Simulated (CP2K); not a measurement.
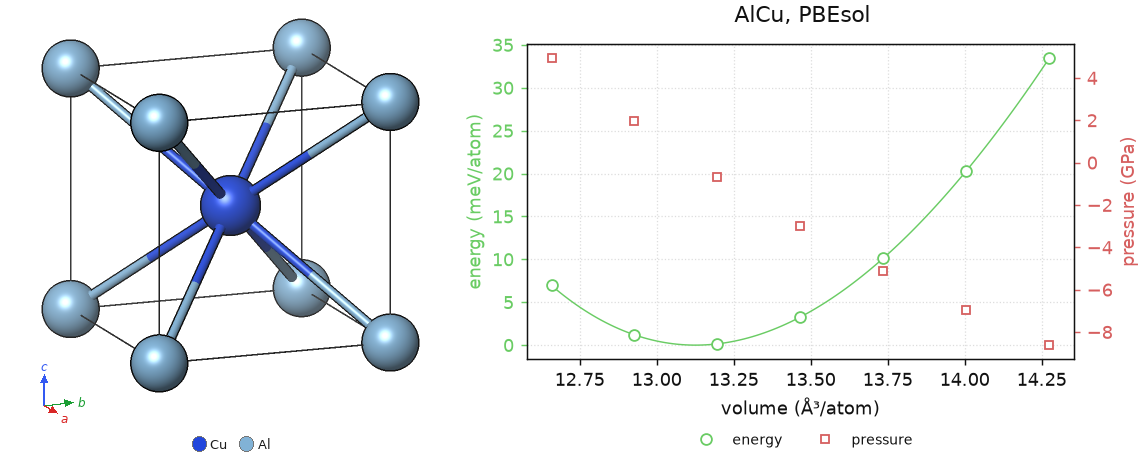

The figure shows the energy and pressure against volume for AlCu, space group Pm-3m (No. 221). The conventional cell is drawn beside the plot.

Cell as given: a = 2.998 Å, b = 2.998 Å, c = 2.998 Å, α = 90.00°, β = 90.00°, γ = 90.00°; 2 atoms.

Computed with CP2K 2026.2: DFT in Gaussian orbitals with a plane-wave density, no spin polarisation; energies at scaled volumes of the given cell, shape and fractions fixed, counted from the fit's minimum, third-order Birch-Murnaghan fit. Level: PBEsol.

- k mesh: 9×9×9
- occupations: Fermi–Dirac
- smearing width: 0.05 eV
- potentials: GTH PBE with UZH TZVP basis
- density cutoff: 6123 eV
- program settings: ngrids 5, basis sets Cu TZVP-MOLOPT-PBE-GTH-q11, basis sets Al TZVP-MOLOPT-PBE-GTH-q3, cutoff ry 450 Ry, rel cutoff ry 60 Ry

Q: Give the fitted equation-of-state parameters.

A: A third-order Birch–Murnaghan fit gives V0 = 13.13 Å³/atom, B0 = 125 GPa and B′ = 4.6.

Q: What does the pressure do across the range?

A: It falls from 4.93 GPa at volume 12.66 Å³/atom to −8.62 GPa at 14.27 Å³/atom, and changes sign near 13.13 Å³/atom.

The computed values:

```json
{"volume (Å³/atom)": "12.66", "energy (meV/atom)": "6.95", "pressure (GPa)": "4.93"}
{"volume (Å³/atom)": "12.93", "energy (meV/atom)": "1.20", "pressure (GPa)": "1.97"}
{"volume (Å³/atom)": "13.20", "energy (meV/atom)": "0.15", "pressure (GPa)": "-0.67"}
{"volume (Å³/atom)": "13.47", "energy (meV/atom)": "3.27", "pressure (GPa)": "-3.01"}
{"volume (Å³/atom)": "13.74", "energy (meV/atom)": "10.13", "pressure (GPa)": "-5.10"}
{"volume (Å³/atom)": "14.01", "energy (meV/atom)": "20.30", "pressure (GPa)": "-6.97"}
{"volume (Å³/atom)": "14.27", "energy (meV/atom)": "33.43", "pressure (GPa)": "-8.62"}
```

The PBEsol equation of state behind this (2 atoms in its input) took 10 min of wall time on one thread of Arm Neoverse V1. The host was shared, so the time is rough.
